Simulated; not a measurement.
## AlGaN2: 7 runs along one coordinate

System: AlGaN2 (Pm, 4 atoms in the cell).
Method: DFT PBEsol, scalar-relativistic, plane waves, PAW, no spin polarisation.

The 7 runs differ only in the geometry, by a strain of the cell at fixed fractional positions. Against run 4, the strain is εxx = −0.5 η, εyy = −0.5 η and εzz = η. The structure derives from a Materials Project entry.

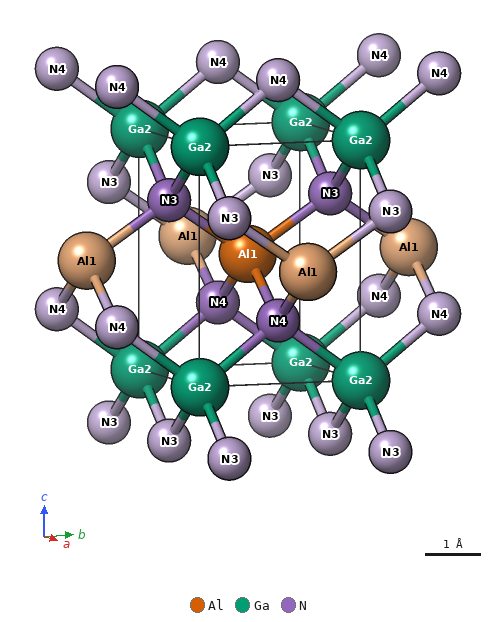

Figure 1. The structure of run 4 (ball-and-stick view of the cell of the calculation, seen slightly off an axis; neighbours outside the cell are drawn fainter; atoms are numbered from 1 in the order of the input).

**Input of run 4**
```yaml
crystal:
  lattice:
    - [3.1426533583, 0.0, 0.0]
    - [0.0, 3.1426533583, 0.0]
    - [0.0, 0.0, 4.4229147126]
  atoms:
    - { symbol: Al, position: [0.4715527009, 0.5, 0.5] }
    - { symbol: Ga, position: [0.0153658916, 0.0, 0.0] }
    - { symbol: "N", position: [0.5028507563, 0.0, 0.7396491362] }
    - { symbol: "N", position: [-0.024540209, 0.5, 0.2603508638] }
basis:
  ecutwfc: 520.0
kpoints:
  mp_grid: { grid: [8, 8, 6] }
hamiltonian:
  xc: pbesol
scf:
  occupations: { method: gaussian, width: 0.05 }
output:
  forces: true
  stress: true
  eigenvalues: true
```

Command:
```bash
dft run input.yaml --threads 1 --pin off --max-ram 2048MiB --backend cpu --events-out ev --progress --plain --runs-dir out
```

Lattice vectors (Å) and fractional positions of run 4:
```
   3.142653    0.000000    0.000000
   0.000000    3.142653    0.000000
   0.000000    0.000000    4.422915
Al  0.471553  0.500000  0.500000
Ga  0.015366  0.000000  0.000000
N   0.502851  0.000000  0.739649
N  -0.024540  0.500000  0.260351
```

Run 5 differs from it as follows:
```diff
-    - [3.1426533583, 0.0, 0.0]
-    - [0.0, 3.1426533583, 0.0]
-    - [0.0, 0.0, 4.4229147126]
+    - [3.1060414467, 0.0, 0.0]
+    - [0.0, 3.1060414467, 0.0]
+    - [0.0, 0.0, 4.5259686254]
```

**Results, with one run withheld**

```csv
run,strain parameter η (%),"free energy per atom, from the lowest run given (meV)",pressure (GPa),gap on the mesh (eV)
1,−7.0000,29.75,−0.36,2.69
2,−4.6700,14.49,−0.22,2.77
3,−2.3300,4.24,−0.13,2.78
4,0.0000,0.00,−0.08,2.74
5,2.3300,?,?,?
6,4.6700,13.59,−0.02,2.62
7,7.0000,33.61,0.02,2.54
```

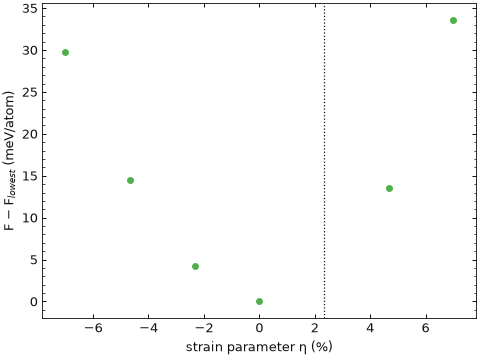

Figure 2. Free energy per atom of the runs given; the dotted line marks run 5.

Estimate the energy of run 5 from the others.

A cubic polynomial in the coordinate, fitted to the 6 runs given, misses them by at most 0.04 meV per atom. With x = η + 0.3883, it reads F = 0.21934 − 0.89251 x + 0.63087 x² + 0.013719 x³ (meV per atom). At run 5 it gives 2.73 meV per atom, and the run itself gives 2.73. The fit has its minimum at η = 0.3035 %. The gap on the mesh lies between 2.54 eV (run 7) and 2.78 eV (run 3); run 5 has 2.69 eV. These are gaps of this functional on this mesh, which can miss the band edges; they aren't the measured gap.

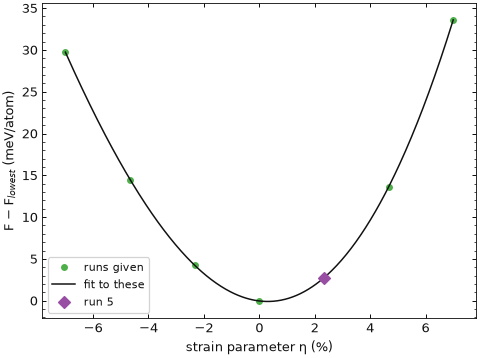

Figure 3. The fit and the withheld run.

**Output, shortened to warnings, some set-up lines, iterations and results (run 5)**
```
Basis set: ecut = 520 eV, 1181 PW (Γ), exchange–correlation on 48×48×72 points (8 copies of the dense FFT grid, shifted against one another)
Symmetry: 2 space group operations
k-points: 130 of 384 (time reversal used)
Initial density: superposition of atomic densities (neutral atoms: chi_scale 0, normalization atom), corrected by the library's trained network
[...]
SCF iter   1: F=—  HF=-5028.706396 eV  |F-HF|=—  |Δ(HF+E_count)|=         —  Δρ=1.11e-2  dr2=5.49e-2  ethr=1.77e-3  ⟨swp⟩=5.3  Hψ=11107  notcnv=0
SCF iter   2: F=—  HF=-5028.691169 eV  |F-HF|=—  |Δ(HF+E_count)|=   1.52e-2  Δρ=1.75e-3  dr2=1.46e-3  ethr=2.11e-4  ⟨swp⟩=2.6  Hψ=4837  notcnv=0
SCF iter   3: F=—  HF=-5028.690802 eV  |F-HF|=—  |Δ(HF+E_count)|=   3.67e-4  Δρ=6.36e-4  dr2=6.70e-5  ethr=5.63e-6  ⟨swp⟩=2.1  Hψ=3050  notcnv=0
SCF iter   4: F=—  HF=-5028.690801 eV  |F-HF|=—  |Δ(HF+E_count)|=   3.36e-7  Δρ=1.74e-4  dr2=7.49e-6  ethr=2.58e-7  ⟨swp⟩=2.4  Hψ=3596  notcnv=0
SCF iter   5: F=—  HF=-5028.690798 eV  |F-HF|=—  |Δ(HF+E_count)|=   3.55e-6  Δρ=2.50e-5  dr2=1.35e-7  ethr=2.88e-8  ⟨swp⟩=2.0  Hψ=3868  notcnv=0
SCF iter   6: F=-5028.690798 eV  HF=-5028.690798 eV  |F-HF|=3.63e-9  |Δ(HF+E_count)|=   1.05e-8  Δρ=3.99e-6  dr2=7.38e-9  ethr=3.85e-10  ⟨swp⟩=5.0  Hψ=10147  notcnv=0
SCF 1 converged in 6 iterations: F = -5028.690798 eV  dr2 = 7.38e-9
SCF converged after 6 iterations
Free energy (F): -5028.690798 eV
Harris-Foulkes:  -5028.690798 eV  (|F-HF|=3.63e-9)
Internal energy: -5028.690798 eV  (E = F + TS)
E sigma→0 (E₀):  -5028.690798 eV
Fermi energy:    9.701499 eV
--- Per-component energies (eV) ---
  E_band       = -1.641592
  E_kinetic    = 404.838262
  E_local      = -2475.952884  (includes V_loc(G=0)·N_el)
  E_nonlocal   = 531.704941
  E_hartree    = 1119.881138
  E_xc         = -228.207571
  E_vxc        = -241.100620  (∫ρ·V_xc dr)
  E_paw        = -2653.974363  (= ΣΔE_a)
  E_vpaw       = -460.894821  (= ΣTr[D̂ρ^β])
  E_aug_tail   = 0.000006  (compensation charges beyond the density's cutoff)
  E_ewald      = -1727.918643
  E_core_change = 0.938314  (= ΣΔE_core)
  E_smearing   = -0.000000  (= −TS)
  E_closure    = -0.000000  (closes the sum)
  Σ components = -5028.690798   (vs F -5028.690798, Δ=0.00e0)
--- Forces (eV/Å), atoms counted from 1 ---
  atom   1  Al     0.53043739     0.00000000     0.02595307
  atom   2  Ga    -0.74440918     0.00000000     0.07714940
  atom   3  N     -0.02679919     0.00000000     0.00123287
  atom   4  N      0.24077247     0.00000000    -0.10433339
  max |Σ_I F_I| component: 1.95e-6 eV/Å
--- Stress (GPa, compression-positive) ---
        1.338665       0.000000      -0.971475
        0.000000       1.367566       0.000000
       -0.971451       0.000000      -2.838798
  P = ⅓ Tr σ = -0.0442 GPa (-0.442 kbar)
```

Cost: 7 timed runs behind this (PBEsol single point; inputs of 4 atoms) took 9.1 to 10 s of wall time each (median 9.4 s), on one thread of Arm Neoverse V2. The hosts were shared, and the program was a development build.
